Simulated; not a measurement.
# Geometry relaxation, with input and output: Cu$_{3}$Sn (part 1 of 2)

System: Cu$_{3}$Sn (Fm-3m, 4 atoms in the cell).
Method: DFT PBE, scalar-relativistic, plane waves, PAW, no spin polarisation.

The structure derives from a Materials Project entry. It belongs to a series of runs on one base structure; here: relaxed at 18 GPa.

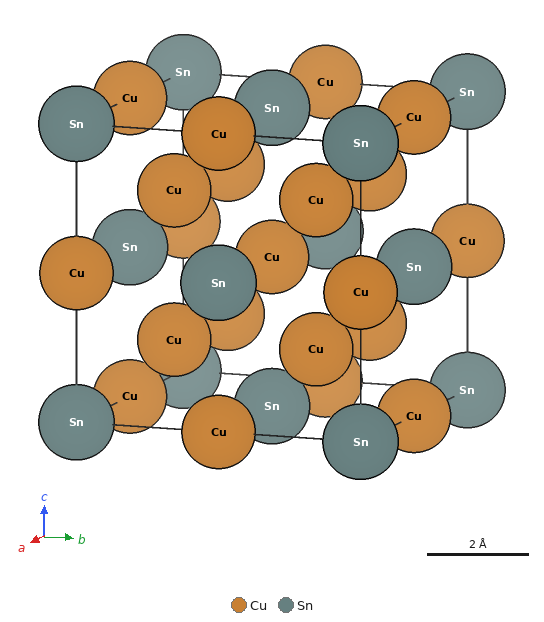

**Figure 1.** The input geometry (spheres-only view of the cell 4 times as large as that of the calculation, set on its symmetry axes, seen slightly off an axis).

## Key numbers

```json
{"quantity": "outcome", "value": "converged"}
{"quantity": "space group (tolerance 0.01 Å)", "value": "Fm-3m (225)"}
{"quantity": "electrons treated", "value": "71"}
{"quantity": "free energy", "value": "−25899.1553 eV"}
{"quantity": "Fermi energy", "value": "18.435 eV"}
{"quantity": "gap on the k-point mesh", "value": "none (metallic)"}
{"quantity": "pressure", "value": "18.00 GPa"}
{"quantity": "final volume", "value": "51.94 Å³"}
{"quantity": "largest force (length of the vector) at the end", "value": "under 0.001 eV/Å"}
{"quantity": "final cell", "value": "a = 4.188 Å, b = 4.188 Å, c = 4.188 Å, α = 60.00°, β = 60.00°, γ = 60.00°"}
{"quantity": "hardware", "value": "1 thread of Arm Neoverse V1, 24 GiB of memory available, shared host"}
{"quantity": "wall time", "value": "71 s"}
{"quantity": "peak memory", "value": "0.44 GiB"}
```

Results for this metal are sensitive to the k-point mesh. The cell was relaxed to the target pressure of the input; what is minimised is then the enthalpy E + pV.

## Input file
```yaml
crystal:
  lattice:
    - [0.0, 3.0269925454, 3.0269925454]
    - [3.0269925454, 0.0, 3.0269925454]
    - [3.0269925454, 3.0269925454, 0.0]
  atoms:
    - { symbol: Cu, position: [0.5, 0.5, 0.5] }
    - { symbol: Cu, position: [0.75, 0.75, 0.75] }
    - { symbol: Cu, position: [0.25, 0.25, 0.25] }
    - { symbol: Sn, position: [0.0, 0.0, 0.0] }
basis:
  ecutwfc: 420
kpoints:
  mp_grid: { grid: [12, 12, 12] }
hamiltonian:
  xc: pbe
scf:
  occupations: { method: fermi_dirac, width: 0.15 }
output:
  forces: true
  stress: true
  eigenvalues: true
  write_density: true
  write_potential: true
  elf: true
  volumetric_format: npy
relax:
  adjacent_minimum: "off"
  f_tol: 0.001
  max_steps: 60
  cell: { stress_tol: 0.02, p_target: 18.0 }
```

Launched with:
```bash
dft run input.yaml --threads 1 --pin off --max-ram 3072MiB --backend cpu --events-out ev --progress --plain --runs-dir out
```

## Log
```
band count auto-derived: 44 (N_el = 71.0; filled up to band 36; 43 by the electrons, moments and atoms)
Engine: dft, aarch64-unknown-linux-gnu
Pseudopotentials: kind: paw
Pseudopotential: Cu, paw, valence charge 19, recommended cutoff 420 eV (normal), Cu.paw
Pseudopotential: Sn, paw, valence charge 14, recommended cutoff 420 eV (normal), Sn.paw
Functional definition: PBE
  parameter kappa = 0.804
  parameter beta = 0.06672455060314922
  exchange = pbe_x(kappa = kappa, mu = beta*pi^2/3)
  correlation = pbe_c(beta = beta)
Crystal: 4 atoms, lattice volume = 55.471 Å³
Basis set: ecut = 420 eV, 1067 PW (Γ), exchange–correlation on 60×60×60 points (8 copies of the dense FFT grid, shifted against one another)
Bands: 44, of which v1, the nominal top of the filled ones, is band 36 counted from 1 (35 counted from 0)
Symmetry: 48 space group operations
Space group: Fm-3m (ITA 225), of the structure as read, at distance tolerance 3.8e-5 Å
k-points: 72 of 1728
Non-local potential: Cu, projectors of the file, l = 0: 3, l = 1: 2, l = 2: 3, l = 3: 1
Non-local potential: Sn, projectors of the file, l = 0: 2, l = 1: 2, l = 2: 2, l = 3: 2
PAW form: soft (Blöchl's): semilocal exchange-correlation on the pseudo side does not see the compensation charge
PAW one-centre angular grid: Cu, 590 points (default); XC on 64 Gauss nodes
PAW one-centre angular grid: Sn, 590 points (default); XC on 64 Gauss nodes
Initial density: superposition of atomic densities (neutral atoms: chi_scale 0, normalization atom), corrected by the library's trained network
Initial wavefunctions: pseudopotential atomic-orbital guess
Functional: x = pbe(κ = 0.804, μ = 0.2195149727645171), c = pbe(β = 0.06672455060314922)
SCF iter   1: F=—  HF=-25899.424146 eV  |F-HF|=—  |Δ(HF+E_count)|=         —  Δρ=3.74e-3  dr2=5.10e-3  ethr=1.77e-3  ⟨swp⟩=6.4  Hψ=11631  notcnv=0  defer=17
preconditioner: auto → Kerker (q_TF=auto, 2.843 Å⁻¹)  [metal: Δε(μ)=0.047 eV  Ē_g=13.908 eV  σ=0.150 eV  W_gap=0.08  n_scr=14 (ndim 8)  ℏωp=34.2 eV  f_vac=0.000  D(μ)=0.86/eV (n_scr^D=0)]
SCF iter   2: F=—  HF=-25899.423349 eV  |F-HF|=—  |Δ(HF+E_count)|=   7.98e-4  Δρ=8.79e-4  dr2=3.10e-4  ethr=7.18e-6  ⟨swp⟩=2.0  Hψ=5052  notcnv=0  defer=17
SCF iter   3: F=—  HF=-25899.423336 eV  |F-HF|=—  |Δ(HF+E_count)|=   1.27e-5  Δρ=7.30e-4  dr2=2.80e-4  ethr=4.37e-7  ⟨swp⟩=2.1  Hψ=4866  notcnv=0  defer=17
SCF iter   4: F=—  HF=-25899.423297 eV  |F-HF|=—  |Δ(HF+E_count)|=   3.91e-5  Δρ=1.10e-4  dr2=9.08e-6  ethr=3.94e-7  ⟨swp⟩=1.7  Hψ=3184  notcnv=0  defer=17
SCF iter   5: F=—  HF=-25899.423307 eV  |F-HF|=—  |Δ(HF+E_count)|=   1.06e-5  Δρ=5.54e-5  dr2=1.03e-6  ethr=1.28e-8  ⟨swp⟩=2.0  Hψ=5491  notcnv=0  defer=17
SCF iter   6: F=—  HF=-25899.423307 eV  |F-HF|=—  |Δ(HF+E_count)|=   2.36e-8  Δρ=4.40e-5  dr2=5.93e-7  ethr=1.45e-9  ⟨swp⟩=2.0  Hψ=5426  notcnv=0  defer=17
SCF iter   7: F=-25899.423307 eV  HF=-25899.423307 eV  |F-HF|=2.46e-8  |Δ(HF+E_count)|=   1.20e-7  Δρ=6.83e-6  dr2=2.73e-8  ethr=1.41e-10  ⟨swp⟩=9.3  Hψ=22655  notcnv=0
SCF 1 converged in 7 iterations: F = -25899.423307 eV  dr2 = 2.73e-8
  greatest PAW one-centre occupation: 1.000 electrons in one spin orbital (limit 2), on the Cu atom at site 0 (counted from 0), in its partial waves of l = 0
relax step   1: F+E_penalty+E_count = -25899.42330735 eV  Δ(F+E_penalty+E_count) = +0.000e0 eV  max|allowed force component| = 4.048e-18 eV/Å  Δτ_max = 0.0000 Å  P = +7.000 GPa  Ω = 55.471 Å³  (7 SCF iters, dr2 threshold 1.00e-7 eV, accepted)
Crystal: 4 atoms, lattice volume = 51.266 Å³
Basis set: ecut = 420 eV, 965 PW (Γ), exchange–correlation on 60×60×60 points (8 copies of the dense FFT grid, shifted against one another)
Initial density: handed on by an earlier stage of this run
Initial wavefunctions: those handed on with the density
iter 1 solved again at ethr=2.66e-4 eV; its pass at ethr=3.10e-3 eV (dr2=1.89e-1 eV) is discarded
SCF iter   1: F=—  HF=-25899.118372 eV  |F-HF|=—  |Δ(HF+E_count)|=         —  Δρ=2.34e-2  dr2=1.90e-1  ethr=2.66e-4  ⟨swp⟩=1.1  Hψ=13995  notcnv=0
preconditioner: auto → Kerker (q_TF=auto, 2.880 Å⁻¹)  [metal: Δε(μ)=0.124 eV  Ē_g=14.425 eV  σ=0.150 eV  W_gap=0.20  n_scr=14 (ndim 8)  ℏωp=35.6 eV  f_vac=0.000  D(μ)=0.79/eV (n_scr^D=0)]
SCF iter   2: F=—  HF=-25899.084873 eV  |F-HF|=—  |Δ(HF+E_count)|=   3.35e-2  Δρ=4.98e-3  dr2=1.29e-2  ethr=2.66e-4  ⟨swp⟩=2.0  Hψ=4775  notcnv=0
SCF iter   3: F=—  HF=-25899.079362 eV  |F-HF|=—  |Δ(HF+E_count)|=   5.51e-3  Δρ=3.77e-3  dr2=7.23e-3  ethr=1.82e-5  ⟨swp⟩=2.0  Hψ=4495  notcnv=0
SCF iter   4: F=—  HF=-25899.078178 eV  |F-HF|=—  |Δ(HF+E_count)|=   1.18e-3  Δρ=9.47e-4  dr2=2.49e-4  ethr=1.02e-5  ⟨swp⟩=2.0  Hψ=4046  notcnv=0
SCF iter   5: F=—  HF=-25899.078502 eV  |F-HF|=—  |Δ(HF+E_count)|=   3.23e-4  Δρ=4.19e-4  dr2=5.37e-5  ethr=3.51e-7  ⟨swp⟩=2.0  Hψ=5682  notcnv=0
SCF iter   6: F=—  HF=-25899.078489 eV  |F-HF|=—  |Δ(HF+E_count)|=   1.22e-5  Δρ=1.03e-4  dr2=4.70e-6  ethr=7.57e-8  ⟨swp⟩=2.0  Hψ=4993  notcnv=0
SCF iter   7: F=—  HF=-25899.078492 eV  |F-HF|=—  |Δ(HF+E_count)|=   2.15e-6  Δρ=2.39e-5  dr2=4.59e-7  ethr=6.63e-9  ⟨swp⟩=2.2  Hψ=4396  notcnv=0
SCF iter   8: F=-25899.078491 eV  HF=-25899.078491 eV  |F-HF|=2.10e-8  |Δ(HF+E_count)|=   9.29e-8  Δρ=6.53e-6  dr2=2.73e-8  ethr=5.63e-10  ⟨swp⟩=10.0  Hψ=20621  notcnv=0
SCF 2 converged in 8 iterations: F = -25899.078491 eV  dr2 = 2.73e-8
relax step   2: F+E_penalty+E_count = -25899.07849141 eV  Δ(F+E_penalty+E_count) = +3.448e-1 eV  max|allowed force component| = 4.163e-17 eV/Å  Δτ_max = 0.0000 Å  P = +20.556 GPa  Ω = 51.266 Å³  energy of the carried Pulay correction = +3.516e-3 eV  (8 SCF iters, dr2 threshold 4.00e-7 eV, accepted)
Crystal: 4 atoms, lattice volume = 52.009 Å³
iter 1 solved again at ethr=9.50e-6 eV; its pass at ethr=3.10e-3 eV (dr2=6.75e-3 eV) is discarded
SCF iter   1: F=—  HF=-25899.167922 eV  |F-HF|=—  |Δ(HF+E_count)|=         —  Δρ=4.32e-3  dr2=6.70e-3  ethr=9.50e-6  ⟨swp⟩=1.1  Hψ=13449  notcnv=0
preconditioner: auto → Kerker (q_TF=auto, 2.874 Å⁻¹)  [metal: Δε(μ)=0.109 eV  Ē_g=14.436 eV  σ=0.150 eV  W_gap=0.18  n_scr=14 (ndim 8)  ℏωp=35.3 eV  f_vac=0.000  D(μ)=0.78/eV (n_scr^D=0)]
SCF iter   2: F=—  HF=-25899.166730 eV  |F-HF|=—  |Δ(HF+E_count)|=   1.19e-3  Δρ=9.03e-4  dr2=4.35e-4  ethr=9.43e-6  ⟨swp⟩=2.0  Hψ=4074  notcnv=0
SCF iter   3: F=—  HF=-25899.166533 eV  |F-HF|=—  |Δ(HF+E_count)|=   1.96e-4  Δρ=6.94e-4  dr2=2.54e-4  ethr=6.13e-7  ⟨swp⟩=2.0  Hψ=4195  notcnv=0
SCF iter   4: F=—  HF=-25899.166489 eV  |F-HF|=—  |Δ(HF+E_count)|=   4.41e-5  Δρ=1.87e-4  dr2=8.80e-6  ethr=3.57e-7  ⟨swp⟩=2.0  Hψ=4167  notcnv=0
SCF iter   5: F=—  HF=-25899.166502 eV  |F-HF|=—  |Δ(HF+E_count)|=   1.26e-5  Δρ=8.24e-5  dr2=2.15e-6  ethr=1.24e-8  ⟨swp⟩=2.0  Hψ=5714  notcnv=0
SCF iter   6: F=-25899.166501 eV  HF=-25899.166501 eV  |F-HF|=1.99e-8  |Δ(HF+E_count)|=   5.70e-7  Δρ=1.99e-5  dr2=1.78e-7  ethr=5.63e-10  ⟨swp⟩=6.1  Hψ=21258  notcnv=0
SCF 3 converged in 6 iterations: F = -25899.166501 eV  dr2 = 1.78e-7
relax step   3: F+E_penalty+E_count = -25899.16650114 eV  Δ(F+E_penalty+E_count) = -8.801e-2 eV  max|allowed force component| = 4.134e-17 eV/Å  Δτ_max = 0.0000 Å  P = +17.695 GPa  Ω = 52.009 Å³  energy of the carried Pulay correction = +2.874e-3 eV  (6 SCF iters, dr2 threshold 4.00e-7 eV, accepted)
Crystal: 4 atoms, lattice volume = 51.929 Å³
iter 1 solved again at ethr=1.12e-7 eV; its pass at ethr=3.10e-3 eV (dr2=7.93e-5 eV) is discarded
SCF iter   1: F=—  HF=-25899.157654 eV  |F-HF|=—  |Δ(HF+E_count)|=         —  Δρ=4.59e-4  dr2=7.30e-5  ethr=1.12e-7  ⟨swp⟩=2.1  Hψ=12464  notcnv=0
preconditioner: auto → Kerker (q_TF=auto, 2.874 Å⁻¹)  [metal: Δε(μ)=0.111 eV  Ē_g=14.425 eV  σ=0.150 eV  W_gap=0.18  n_scr=14 (ndim 8)  ℏωp=35.3 eV  f_vac=0.000  D(μ)=0.78/eV (n_scr^D=0)]
SCF iter   2: F=—  HF=-25899.157642 eV  |F-HF|=—  |Δ(HF+E_count)|=   1.17e-5  Δρ=8.68e-5  dr2=3.80e-6  ethr=1.03e-7  ⟨swp⟩=2.0  Hψ=4082  notcnv=0
SCF iter   3: F=—  HF=-25899.157640 eV  |F-HF|=—  |Δ(HF+E_count)|=   1.74e-6  Δρ=6.31e-5  dr2=2.03e-6  ethr=5.35e-9  ⟨swp⟩=2.0  Hψ=4228  notcnv=0
iter 4 did not close the SCF: its close was put off for the readings that it lacked (scf_convergence_deferred on its scf_iter line)
SCF iter   4: F=-25899.157640 eV  HF=-25899.157640 eV  |F-HF|=7.28e-8  |Δ(HF+E_count)|=   2.11e-7  Δρ=1.74e-5  dr2=6.48e-8  ethr=2.87e-9  ⟨swp⟩=2.0  Hψ=4322  notcnv=0
iter 5 did not close the SCF: its close was put off for the readings that it lacked (scf_convergence_deferred on its scf_iter line)
SCF iter   5: F=-25899.157640 eV  HF=-25899.157640 eV  |F-HF|=2.81e-8  |Δ(HF+E_count)|=   1.32e-7  Δρ=8.03e-6  dr2=1.83e-8  ethr=9.13e-11  ⟨swp⟩=2.0  Hψ=5716  notcnv=0
SCF iter   6: F=-25899.157640 eV  HF=-25899.157640 eV  |F-HF|=1.89e-10  |Δ(HF+E_count)|=   5.58e-9  Δρ=1.81e-6  dr2=9.13e-10  ethr=2.58e-11  ⟨swp⟩=5.0  Hψ=18114  notcnv=0
SCF 4 converged in 6 iterations: F = -25899.157640 eV  dr2 = 9.13e-10
relax step   4: F+E_penalty+E_count = -25899.15764031 eV  Δ(F+E_penalty+E_count) = +8.861e-3 eV  max|allowed force component| = 2.168e-17 eV/Å  Δτ_max = 0.0000 Å  P = +17.993 GPa  Ω = 51.929 Å³  energy of the carried Pulay correction = +2.943e-3 eV  (6 SCF iters, dr2 threshold 2.32e-7 eV, accepted)
Initial wavefunctions: pseudopotential atomic-orbital guess (no wavefunctions were taken with the density)
iter 1 solved again at ethr=7.76e-9 eV; its pass at ethr=3.10e-3 eV (dr2=5.51e-6 eV) is discarded
SCF iter   1: F=—  HF=-25899.154174 eV  |F-HF|=—  |Δ(HF+E_count)|=         —  Δρ=1.66e-4  dr2=2.18e-6  ethr=7.76e-9  ⟨swp⟩=4.0  Hψ=21361  notcnv=0
preconditioner: auto → Kerker (q_TF=auto, 2.874 Å⁻¹)  [metal: Δε(μ)=0.111 eV  Ē_g=14.428 eV  σ=0.150 eV  W_gap=0.18  n_scr=14 (ndim 8)  ℏωp=35.3 eV  f_vac=0.000  D(μ)=0.78/eV (n_scr^D=0)]
SCF iter   2: F=—  HF=-25899.154178 eV  |F-HF|=—  |Δ(HF+E_count)|=   4.14e-6  Δρ=1.71e-4  dr2=8.32e-6  ethr=3.07e-9  ⟨swp⟩=2.0  Hψ=5718  notcnv=0
SCF iter   3: F=—  HF=-25899.154178 eV  |F-HF|=—  |Δ(HF+E_count)|=   1.98e-7  Δρ=5.59e-5  dr2=8.65e-7  ethr=3.07e-9  ⟨swp⟩=2.0  Hψ=4435  notcnv=0
SCF iter   4: F=—  HF=-25899.154178 eV  |F-HF|=—  |Δ(HF+E_count)|=   3.48e-7  Δρ=5.92e-6  dr2=1.45e-8  ethr=1.22e-9  ⟨swp⟩=2.0  Hψ=4488  notcnv=0
SCF iter   5: F=—  HF=-25899.154178 eV  |F-HF|=—  |Δ(HF+E_count)|=   4.51e-8  Δρ=3.94e-6  dr2=4.08e-9  ethr=2.05e-11  ⟨swp⟩=2.0  Hψ=5716  notcnv=0
SCF iter   6: F=—  HF=-25899.154178 eV  |F-HF|=—  |Δ(HF+E_count)|=  2.91e-11  Δρ=2.40e-6  dr2=1.38e-9  ethr=5.74e-12  ⟨swp⟩=2.0  Hψ=5572  notcnv=0
SCF iter   7: F=—  HF=-25899.154178 eV  |F-HF|=—  |Δ(HF+E_count)|=  2.11e-10  Δρ=4.27e-7  dr2=2.52e-11  ethr=1.95e-12  ⟨swp⟩=2.0  Hψ=5038  notcnv=0
SCF iter   8: F=-25899.154178 eV  HF=-25899.154178 eV  |F-HF|=0.00e0  |Δ(HF+E_count)|=  2.91e-11  Δρ=9.46e-8  dr2=2.71e-12  ethr=1.00e-12  ⟨swp⟩=5.0  Hψ=12402  notcnv=0
SCF 5 converged in 8 iterations: F = -25899.154178 eV  dr2 = 2.71e-12
relax step   5: F+E_penalty+E_count = -25899.15417769 eV  Δ(F+E_penalty+E_count) = +3.463e-3 eV  max|allowed force component| = 2.689e-17 eV/Å  Δτ_max = 0.0000 Å  P = +18.037 GPa  Ω = 51.929 Å³  stress off target by 3.72e-2 GPa  SCF on the basis re-selected at this cell (its energy is not comparable with the rows above)  (8 SCF iters)
basis re-selected at this cell: Δ(F+E_penalty+E_count) = +3.463e-3 eV, ΔP = +0.044 GPa vs the last step (what re-selecting the basis moved, of the pressure what is left beyond the Pulay correction that the steps carried, after the strain that the cell walked since its last selection, with what the two solves' SCF thresholds leave and, on support functions, any second-order correction that the steps lacked; it is no measure of the basis error at this ecutwfc). This SCF's stress stands 3.72e-2 GPa from its target on what of the cell is left free (relax.cell.stress_tol is 2.00e-2 GPa) and its largest allowed force component is 2.69e-17 eV/Å (relax.f_tol is 1.00e-3 eV/Å): not within both, so this SCF does not close the relaxation
Crystal: 4 atoms, lattice volume = 51.939 Å³
iter 1 solved again at ethr=1.83e-9 eV; its pass at ethr=3.10e-3 eV (dr2=1.30e-6 eV) is discarded
SCF iter   1: F=—  HF=-25899.155292 eV  |F-HF|=—  |Δ(HF+E_count)|=         —  Δρ=5.79e-5  dr2=1.20e-6  ethr=1.83e-9  ⟨swp⟩=2.3  Hψ=12731  notcnv=0
preconditioner: auto → Kerker (q_TF=auto, 2.874 Å⁻¹)  [metal: Δε(μ)=0.111 eV  Ē_g=14.426 eV  σ=0.150 eV  W_gap=0.18  n_scr=14 (ndim 8)  ℏωp=35.3 eV  f_vac=0.000  D(μ)=0.78/eV (n_scr^D=0)]
SCF iter   2: F=—  HF=-25899.155293 eV  |F-HF|=—  |Δ(HF+E_count)|=   1.65e-6  Δρ=1.23e-5  dr2=8.03e-8  ethr=1.68e-9  ⟨swp⟩=2.0  Hψ=4060  notcnv=0
SCF iter   3: F=—  HF=-25899.155293 eV  |F-HF|=—  |Δ(HF+E_count)|=   3.43e-8  Δρ=9.04e-6  dr2=4.34e-8  ethr=1.13e-10  ⟨swp⟩=2.0  Hψ=4107  notcnv=0
iter 4 did not close the SCF: its close was put off for the readings that it lacked (scf_convergence_deferred on its scf_iter line)
SCF iter   4: F=-25899.155293 eV  HF=-25899.155293 eV  |F-HF|=8.88e-10  |Δ(HF+E_count)|=   6.86e-9  Δρ=2.36e-6  dr2=1.48e-9  ethr=6.11e-11  ⟨swp⟩=2.0  Hψ=4231  notcnv=0
iter 5 did not close the SCF: its close was put off for the readings that it lacked (scf_convergence_deferred on its scf_iter line)
SCF iter   5: F=-25899.155293 eV  HF=-25899.155293 eV  |F-HF|=3.67e-10  |Δ(HF+E_count)|=   2.06e-9  Δρ=9.37e-7  dr2=2.66e-10  ethr=2.09e-12  ⟨swp⟩=2.0  Hψ=5716  notcnv=0
SCF iter   6: F=-25899.155293 eV  HF=-25899.155293 eV  |F-HF|=1.09e-11  |Δ(HF+E_count)|=  8.00e-11  Δρ=2.66e-7  dr2=2.98e-11  ethr=1.00e-12  ⟨swp⟩=4.7  Hψ=14826  notcnv=0
SCF 6 converged in 6 iterations: F = -25899.155293 eV  dr2 = 2.98e-11
relax step   6: F+E_penalty+E_count = -25899.15529331 eV  Δ(F+E_penalty+E_count) = -1.116e-3 eV  max|allowed force component| = 2.718e-17 eV/Å  Δτ_max = 0.0000 Å  P = +18.000 GPa  Ω = 51.939 Å³  energy of the carried Pulay correction = -9.648e-6 eV  (6 SCF iters, dr2 threshold 3.46e-9 eV, accepted)
iter 1 solved again at ethr=7.34e-9 eV; its pass at ethr=3.10e-3 eV (dr2=5.21e-6 eV) is discarded
```
